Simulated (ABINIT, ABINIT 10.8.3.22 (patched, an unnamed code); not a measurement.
**K2LiAlH6 (Fm-3m): one start, several treatments of the self-energy**

How much does the gap of K2LiAlH6 (Fm-3m) depend on the approximation to the self-energy?

Method: LDA and many-body steps on it, plane waves, in ABINIT 10.8.3.22 (patched build).

## Step 1: Set-up

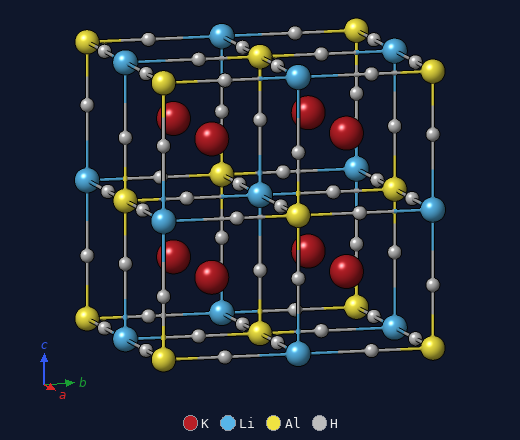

Start, viewed slightly off an axis; potassium red, lithium blue, aluminium yellow, hydrogen light grey. This picture shows the conventional cell, with its axes. Some periodic images of atoms are drawn too.

The cell and positions are those that the Materials Project relaxed with its own functionals (PBE, PBE+U or r2SCAN), kept fixed.

## Step 2: Empty states on the mesh, 2×2×2 mesh, 224 bands

This step: ABINIT 10.8.3.22 (patched build); DFT, LDA, plane waves, norm-conserving pseudopotentials.

The sums over transitions need many empty states on a uniform mesh; this step solves for them.

run.abi

```
acell 3*1.0 Angstrom
rprim 
  -0.000000000000 3.880349530400 3.880349530400
  3.880349530400 0.000000000000 3.880349530400
  3.880349530400 3.880349530400 0.000000000000
ntypat 4
znucl 19 3 13 1
natom 10
typat 1 1 2 3 4 4 4 4 4 4
xred 
  0.750000000000 0.750000000000 0.750000000000
  0.250000000000 0.250000000000 0.250000000000
  0.500000000000 0.500000000000 0.500000000000
  0.000000000000 -0.000000000000 -0.000000000000
  0.772107360000 0.227892640000 0.227892640000
  0.772107360000 0.227892640000 0.772107360000
  0.227892640000 0.772107360000 0.772107360000
  0.227892640000 0.772107360000 0.227892640000
  0.227892640000 0.227892640000 0.772107360000
  0.772107360000 0.772107360000 0.227892640000
pp_dirpath "pseudos"
pseudos "K.upf, Li.upf, Al.upf, H.upf"
ecut 33
ngkpt 2 2 2
nshiftk 1
shiftk 0 0 0
kptopt 1
chksymbreak 0
iscf -2
irdden 1
istwfk *1
nband 224
nbdbuf 20
tolwfr 1e-09
nstep 60
prtvol 0
indata_prefix "in"
outdata_prefix "out"
tmpdata_prefix "tmp"
```

The run is started by

```sh
$ abinit run.abi > log
```

Numbers of over 12 decimals in the logs are rounded to 6 here.

The log of the run:

```text
.Version 10.8.3.22 of ABINIT. v10.8.2 released Aug 2026.

 Symmetries : space group Fm -3 m (#225); Bravais cF (face-center cubic)
[... echo of the input left out ...]
== DATASET  1 ==================================================================
-   mpi_nproc: 1, omp_nthreads: -1 (-1 if OMP is not activated)

--- !DatasetInfo
iteration_state: {dtset: 1, }
dimensions: {natom: 10, nkpt: 3, mband: 224, nsppol: 1, nspinor: 1, nspden: 1, mpw: 7144, }
cutoff_energies: {ecut:  33.0, pawecutdg:  -1.0, }
[...]
2.89365    2.89365    2.90233    2.90233    2.90233    2.91843    2.91843    2.91844
   2.93176    2.93178    2.93750    2.93751    2.93751    2.95621    2.98406    2.99078
 prteigrs : prtvol=0 or 1, do not print more k-points.

== END DATASET(S) ==============================================================
================================================================================

 -outvars: echo values of variables after computation  --------
            nband         224
             nkpt           3
          spgroup         225
 [... the other variables as echoed above ...]

 Calculation completed.
```

Run time: 2.9 min. Hardware: 1 MPI rank of Arm Neoverse V2, shared host; peak memory 0.16 GiB.

This step gave:

| Quantity | Value |
| --- | --- |
| gap | 2.154 eV |
| k of the valence top | 0.5, 0.5, 0 |
| k of the conduction bottom | 0, 0, 0 |
| least direct gap | 2.726 eV |
| k points computed | 3 |
| lowest point of the top converged band, above the valence top | 70.7784 eV |

On this mesh the gap is 2.154 eV.

The density comes from a self-consistent run that is not shown.

## Step 3: Screening, 2×2×2 mesh, 92 bands, screening to 114.3 eV

The RPA dielectric matrix is built and inverted for each q.

This step: RPA screening on LDA, plane waves, norm-conserving pseudopotentials.

run.abi, as its differences from that of step 2:

```diff
@@ -28,10 +28,11 @@
 chksymbreak 0
-iscf -2
-irdden 1
 istwfk *1
-nband 224
-nbdbuf 20
-tolwfr 1e-09
-nstep 60
-prtvol 0
+occopt 1
+irdwfk 1
+optdriver 3
+nband 92
+ecuteps 4.2
+inclvkb 2
+awtr 1
+symchi 1
 indata_prefix "in"
```

The run is started by

```sh
$ abinit run.abi > log
```

The log of the run:

```text
.Version 10.8.3.22 of ABINIT. v10.8.2 released Aug 2026.

 Symmetries : space group Fm -3 m (#225); Bravais cF (face-center cubic)
[... echo of the input left out ...]
== DATASET  1 ==================================================================
-   mpi_nproc: 1, omp_nthreads: -1 (-1 if OMP is not activated)

--- !DatasetInfo
iteration_state: {dtset: 1, }
dimensions: {natom: 10, nkpt: 3, mband: 92, nsppol: 1, nspinor: 1, nspden: 1, mpw: 7144, }
cutoff_energies: {ecut:  33.0, pawecutdg:  -1.0, }
electrons: {nelect:   3.00000000E+01, charge:   0.00000000E+00, occopt:   1.00000000E+00, tsmear:   1.00000000E-02, }

 SCREENING: Calculation of the susceptibility and dielectric matrices

 Based on a program developped by R.W. Godby, V. Olevano, G. Onida, and L. Reining.
 Incorporated in ABINIT by V. Olevano, G.-M. Rignanese, and M. Torrent.
.Using double precision arithmetic ; gwpc =  8

[... cell and pseudopotentials left out ...]
--------------------------------------------------------------------------------

 ==== K-mesh for the wavefunctions ====
 Number of points in the irreducible wedge :     3
[... list of points left out ...]
 Together with 48 symmetry operations and time-reversal symmetry
 yields     8 points in the full Brillouin Zone.

 ==== Q-mesh for the screening function ====
 Number of points in the irreducible wedge :     3
[... list of points left out ...]
 Together with 48 symmetry operations and time-reversal symmetry
 yields     8 points in the full Brillouin Zone.

 setmesh: FFT mesh size selected  =    40x   40x   40
          total number of points  =        64000

 vcoul_init : cutoff-mode = AUXILIARY_FUNCTION
 q-points for optical limit:   1
     1)      0.000010    0.000020    0.000030

- screening: taking advantage of time-reversal symmetry
- Maximum band index for partially occupied states nbvw = 15
- Remaining bands to be divided among processors   nbcw = 77
- Number of bands treated by each node ~77

 Number of electrons calculated from density =   30.0000; Expected =   30.0000
 average of density, n =  0.038044
 r_s =    1.8445
 omega_plasma =   18.8147 [eV]

 calculating chi0 at frequencies [eV] :
  1    0.000000E+00    0.000000E+00
  2    0.000000E+00    1.881467E+01

--------------------------------------------------------------------------------
  q-point number  1        q = ( 0.000000, 0.000000, 0.000000) [r.l.u.]
--------------------------------------------------------------------------------
[... chi0 elements left out ...]
 For q-point:  0.000010 0.000020 0.000030
  dielectric constant =   4.2331
  dielectric constant without local fields =   4.8243

  Average fulfillment of the sum rule on Im[epsilon] for q-point    1 :     60.18  [%]
[... wings left out ...]
  q-point number  2        q = ( 0.500000, 0.000000, 0.000000) [r.l.u.]
--------------------------------------------------------------------------------
[... chi0 elements left out ...]
  Average fulfillment of the sum rule on Im[epsilon] for q-point    2 :     66.55  [%]

 [... 1 further q-points ...]
```

It took 29 s on 1 MPI rank; peak memory 0.46 GiB.

This step gave:

| Quantity | Value |
| --- | --- |
| ε∞ with local fields, on this mesh, along the program's q direction | 4.233 |
| the same without local fields | 4.824 |
| plasma frequency | 18.81 eV |
| plane waves in the screening matrix | 331 |

Local fields lower ε∞ by 12 %. On a Γ-centred mesh this coarse the value itself is usually too large, while a short band sum pulls it down.

## Step 4: G0W0, Godby-Needs plasmon pole

The self-energy is evaluated for the states that the input lists, and the levels follow from it, in one-shot runs by the linearised quasiparticle equation.

This step: G0W0 on LDA, plane waves, norm-conserving pseudopotentials.

run.abi, as its differences from that of step 3:

```diff
@@ -31,8 +31,17 @@
 irdwfk 1
-optdriver 3
+optdriver 4
 nband 92
+gwcalctyp 0
+ecutsigx 33
+symsigma 1
+nkptgw 2
+kptgw 
+  0.5000000000 0.5000000000 0.0000000000
+  0.0000000000 0.0000000000 0.0000000000
+bdgw 
+  14 18
+  14 19
 ecuteps 4.2
-inclvkb 2
-awtr 1
-symchi 1
+irdscr 1
+ppmodel 1
 indata_prefix "in"
```

The run is started by

```sh
$ abinit run.abi > log
```

The log of the run:

```text
.Version 10.8.3.22 of ABINIT. v10.8.2 released Aug 2026.

 Symmetries : space group Fm -3 m (#225); Bravais cF (face-center cubic)
[... echo of the input left out ...]
== DATASET  1 ==================================================================
-   mpi_nproc: 1, omp_nthreads: -1 (-1 if OMP is not activated)

--- !DatasetInfo
iteration_state: {dtset: 1, }
dimensions: {natom: 10, nkpt: 3, mband: 92, nsppol: 1, nspinor: 1, nspden: 1, mpw: 7144, }
cutoff_energies: {ecut:  33.0, pawecutdg:  -1.0, }
electrons: {nelect:   3.00000000E+01, charge:   0.00000000E+00, occopt:   1.00000000E+00, tsmear:   1.00000000E-02, }

 SIGMA: Calculation of the GW corrections

 Based on a program developped by R.W. Godby, V. Olevano, G. Onida, and L. Reining.
 Incorporated in ABINIT by V. Olevano, G.-M. Rignanese, and M. Torrent.
.Using double precision arithmetic ; gwpc =  8

[... cell and pseudopotentials left out ...]
--------------------------------------------------------------------------------

 ==== K-mesh for the wavefunctions ====
 Number of points in the irreducible wedge :     3
[... list of points left out ...]
 Together with 48 symmetry operations and time-reversal symmetry
 yields     8 points in the full Brillouin Zone.

 ==== Q-mesh for screening function ====
 Number of points in the irreducible wedge :     3
[... list of points left out ...]
 Together with 48 symmetry operations and time-reversal symmetry
 yields     8 points in the full Brillouin Zone.

 vcoul_init : cutoff-mode = AUXILIARY_FUNCTION
 q-points for optical limit:   1
     1)      0.000010    0.000020    0.000030
 setmesh: FFT mesh size selected  =    54x   54x   54
          total number of points  =       157464

 Number of electrons calculated from density =   30.0000; Expected =   30.0000
 average of density, n =  0.038044
 r_s =    1.8445
 omega_plasma =   18.8147 [eV]

 === KS Band Gaps ===
  >>>> For spin  1
   Minimum direct gap =   2.7262 [eV], located at k-point      :   0.0000  0.0000  0.0000
   Fundamental gap    =   2.1545 [eV], Top of valence bands at :   0.5000  0.5000  0.0000
                                       Bottom of conduction at :   0.0000  0.0000  0.0000
 SIGMA fundamental parameters:
 PLASMON POLE MODEL  1
 number of plane-waves for SigmaX                 7119
 number of plane-waves for SigmaC and W            331
 number of plane-waves for wavefunctions          7119
 number of bands                                    92
 number of independent spin polarizations            1
 number of spinorial components                      1
 number of k-points in IBZ                           3
 number of q-points in IBZ                           3
 number of symmetry operations                      48
 number of k-points in BZ                            8
 number of q-points in BZ                            8
 number of frequencies for dSigma/dE                 9
 frequency step for dSigma/dE [eV]                0.25
 number of omega for Sigma on real axis              0
 max omega for Sigma on real axis  [eV]           0.00
 zcut for avoiding poles [eV]                     0.10

 EPSILON^-1 parameters (SCR file):
 dimension of the eps^-1 matrix on file            331
 dimension of the eps^-1 matrix used               331
 number of plane-waves for wavefunctions          7119
 number of bands                                    92
 number of q-points in IBZ                           3
 number of frequencies                               2
 number of real frequencies                          1
 number of imag frequencies                          1

 matrix elements of self-energy operator (all in [eV])

 Perturbative Calculation

--- !SelfEnergy_ee
iteration_state: {dtset: 1, }
kpoint     : [   0.500,    0.500,    0.000, ]
spin       : 1
KS_gap     :    3.368
QP_gap     :    5.596
Delta_QP_KS:    2.228
data: !SigmaeeData |
     Band     E0 <VxcDFT>   SigX SigC(E0)      Z dSigC/dE  Sig(E)    E-E0       E
       14  -0.020 -10.407 -13.655   2.110   0.775  -0.290 -11.289  -0.882  -0.902
       15   2.200 -11.328 -14.264   1.949   0.800  -0.250 -12.117  -0.789   1.411
       16   5.569  -8.666  -3.769  -3.175   0.835  -0.198  -7.228   1.438   7.007
       17   6.928  -8.995  -3.828  -3.293   0.826  -0.211  -7.448   1.548   8.475
       18   6.928  -8.995  -3.828  -3.293   0.826  -0.211  -7.448   1.548   8.475

--- !SelfEnergy_ee
iteration_state: {dtset: 1, }
kpoint     : [   0.000,    0.000,    0.000, ]
spin       : 1
KS_gap     :    2.726
QP_gap     :    4.628
Delta_QP_KS:    1.902
data: !SigmaeeData |
     Band     E0 <VxcDFT>   SigX SigC(E0)      Z dSigC/dE  Sig(E)    E-E0       E
       14   1.629 -10.927 -13.778   1.927   0.805  -0.243 -11.671  -0.744   0.885
       15   1.629 -10.927 -13.778   1.927   0.805  -0.243 -11.671  -0.744   0.885
       16   4.355  -8.665  -4.226  -3.037   0.826  -0.211  -7.507   1.158   5.513
       17   7.342  -8.598  -3.679  -3.343   0.821  -0.218  -7.305   1.293   8.635
       18   7.342  -8.598  -3.679  -3.343   0.821  -0.218  -7.305   1.293   8.635
       19   7.342  -8.598  -3.679  -3.343   0.821  -0.218  -7.305   1.293   8.635

== END DATASET(S) ==============================================================
================================================================================

 -outvars: echo values of variables after computation  --------
           etotal      0.0000000000E+00
            nband          92
             nkpt           3
          spgroup         225
 [... the other variables as echoed above ...]

 Calculation completed.
```

Wall time 20 s (1 MPI rank); peak memory 0.44 GiB.

This step gave:

* G0W0 gap on the points computed: 4.102 eV
* starting gap on the mesh: 2.154 eV
* k of the valence top: 0.5, 0.5, 0
* k of the conduction bottom: 0, 0, 0
* Z at the valence top: 0.8
* Z at the conduction bottom: 0.826
* least direct G0W0 gap on the computed points: 4.628 eV

The gap on the mesh goes from 2.15 eV to 4.10 eV, a correction of +1.95 eV.

## Step 5: G0W0, Hybertsen-Louie plasmon pole

run.abi, as its differences from that of step 4:

```diff
@@ -45,3 +45,3 @@
 irdscr 1
-ppmodel 1
+ppmodel 2
 indata_prefix "in"
```

The run is started by

```sh
$ abinit run.abi > log
```

The log of the run:

```text
.Version 10.8.3.22 of ABINIT. v10.8.2 released Aug 2026.

 Symmetries : space group Fm -3 m (#225); Bravais cF (face-center cubic)
[... echo of the input left out ...]
== DATASET  1 ==================================================================
-   mpi_nproc: 1, omp_nthreads: -1 (-1 if OMP is not activated)

--- !DatasetInfo
iteration_state: {dtset: 1, }
dimensions: {natom: 10, nkpt: 3, mband: 92, nsppol: 1, nspinor: 1, nspden: 1, mpw: 7144, }
cutoff_energies: {ecut:  33.0, pawecutdg:  -1.0, }
electrons: {nelect:   3.00000000E+01, charge:   0.00000000E+00, occopt:   1.00000000E+00, tsmear:   1.00000000E-02, }

 SIGMA: Calculation of the GW corrections

 Based on a program developped by R.W. Godby, V. Olevano, G. Onida, and L. Reining.
 Incorporated in ABINIT by V. Olevano, G.-M. Rignanese, and M. Torrent.
.Using double precision arithmetic ; gwpc =  8

[... cell and pseudopotentials left out ...]
--------------------------------------------------------------------------------

 ==== K-mesh for the wavefunctions ====
 Number of points in the irreducible wedge :     3
[... list of points left out ...]
 Together with 48 symmetry operations and time-reversal symmetry
 yields     8 points in the full Brillouin Zone.

 ==== Q-mesh for screening function ====
 Number of points in the irreducible wedge :     3
[... list of points left out ...]
 Together with 48 symmetry operations and time-reversal symmetry
 yields     8 points in the full Brillouin Zone.

 vcoul_init : cutoff-mode = AUXILIARY_FUNCTION
 q-points for optical limit:   1
     1)      0.000010    0.000020    0.000030
 setmesh: FFT mesh size selected  =    54x   54x   54
          total number of points  =       157464

 Number of electrons calculated from density =   30.0000; Expected =   30.0000
[...]
number of omega for Sigma on real axis              0
 max omega for Sigma on real axis  [eV]           0.00
 zcut for avoiding poles [eV]                     0.10

 EPSILON^-1 parameters (SCR file):
 dimension of the eps^-1 matrix on file            331
 dimension of the eps^-1 matrix used               331
 number of plane-waves for wavefunctions          7119
 number of bands                                    92
 number of q-points in IBZ                           3
 number of frequencies                               2
 number of real frequencies                          1
 number of imag frequencies                          1

 matrix elements of self-energy operator (all in [eV])

 Perturbative Calculation

--- !SelfEnergy_ee
iteration_state: {dtset: 1, }
kpoint     : [   0.500,    0.500,    0.000, ]
spin       : 1
KS_gap     :    3.368
QP_gap     :    5.697
Delta_QP_KS:    2.328
data: !SigmaeeData |
     Band     E0 <VxcDFT>   SigX SigC(E0)      Z dSigC/dE  Sig(E)    E-E0       E
       14  -0.020 -10.407 -13.655   1.785   0.838  -0.193 -11.633  -1.227  -1.247
       15   2.200 -11.328 -14.264   1.729   0.844  -0.185 -12.347  -1.019   1.182
       16   5.569  -8.666  -3.769  -3.386   0.866  -0.155  -7.357   1.309   6.878
[...]
--- !SelfEnergy_ee
iteration_state: {dtset: 1, }
kpoint     : [   0.000,    0.000,    0.000, ]
spin       : 1
KS_gap     :    2.726
QP_gap     :    4.735
Delta_QP_KS:    2.008
data: !SigmaeeData |
     Band     E0 <VxcDFT>   SigX SigC(E0)      Z dSigC/dE  Sig(E)    E-E0       E
[...]
18   7.342  -8.598  -3.679  -3.517   0.861  -0.161  -7.391   1.207   8.549
       19   7.342  -8.598  -3.679  -3.517   0.861  -0.161  -7.391   1.207   8.549

== END DATASET(S) ==============================================================
================================================================================

 -outvars: echo values of variables after computation  --------
           etotal      0.0000000000E+00
            nband          92
             nkpt           3
          spgroup         225
 [... the other variables as echoed above ...]

 Calculation completed.
```

Elapsed: 19 s, on 1 MPI rank; peak memory 0.44 GiB.

Numbers from this step:

* G0W0 gap on the points computed: 4.198 eV
* starting gap on the mesh: 2.154 eV
* k of the valence top: 0.5, 0.5, 0
* k of the conduction bottom: 0, 0, 0
* Z at the valence top: 0.844
* Z at the conduction bottom: 0.862
* least direct G0W0 gap on the computed points: 4.735 eV

Against G0W0 in ABINIT (2×2×2 mesh, 92 bands, screening to 114.3 eV, Godby-Needs plasmon pole), the gap moves by +0.096 eV.

## Step 6: G0W0, Engel-Farid plasmon pole

run.abi, as its differences from that of step 5:

```diff
@@ -45,3 +45,3 @@
 irdscr 1
-ppmodel 2
+ppmodel 4
 indata_prefix "in"
```

The run is started by

```sh
$ abinit run.abi > log
```

The log of the run:

```text
.Version 10.8.3.22 of ABINIT. v10.8.2 released Aug 2026.

 Symmetries : space group Fm -3 m (#225); Bravais cF (face-center cubic)
[... echo of the input left out ...]
== DATASET  1 ==================================================================
-   mpi_nproc: 1, omp_nthreads: -1 (-1 if OMP is not activated)

--- !DatasetInfo
iteration_state: {dtset: 1, }
dimensions: {natom: 10, nkpt: 3, mband: 92, nsppol: 1, nspinor: 1, nspden: 1, mpw: 7144, }
cutoff_energies: {ecut:  33.0, pawecutdg:  -1.0, }
[...]
Band     E0 <VxcDFT>   SigX SigC(E0)      Z dSigC/dE  Sig(E)    E-E0       E
[...]
18   7.342  -8.598  -3.679  -3.398   0.832  -0.201  -7.332   1.266   8.608
       19   7.342  -8.598  -3.679  -3.398   0.832  -0.201  -7.332   1.266   8.608

== END DATASET(S) ==============================================================
================================================================================

 -outvars: echo values of variables after computation  --------
           etotal      0.0000000000E+00
            nband          92
             nkpt           3
          spgroup         225
 [... the other variables as echoed above ...]

 Calculation completed.
```

It took 9.8 s on 1 MPI rank; peak memory 0.44 GiB.

This step gave:

```
G0W0 gap on the points computed              : 4.103 eV
starting gap on the mesh                     : 2.154 eV
k of the valence top                         : 0.5, 0.5, 0
k of the conduction bottom                   : 0, 0, 0
least direct G0W0 gap on the computed points : 4.637 eV
```

Against G0W0 in ABINIT (2×2×2 mesh, 92 bands, screening to 114.3 eV, Godby-Needs plasmon pole), the gap moves by +0.001 eV.

(Part 1 of 2 ends here.)

[Paths, hosts, dates, memory and timing lines, banners, echoed tables and standing remarks are left out of the program output.]

[Logs are printed without paths, hosts, clocks, repeated set-up lines and the standing remarks that a program may print on its own settings, such as how far it seeks lower states.]

[Runs of the session that timed out or met a known fault of the program may be left out.]

[Hosts, paths, dates, database ids (printed as entryN), source tags and the programs' standing remarks are cut or masked in the printed files.]

[G0W0 gaps are taken among the corrected bands and points alone; a level outside them can change the order at an edge.]

[Where the unnamed code stands beside ABINIT at settings called matched, ABINIT's density can come from a denser mesh and the files from another edition; pairs whose starting gaps differed by over 0.03 eV were left out, so agreement reads better than it is.]
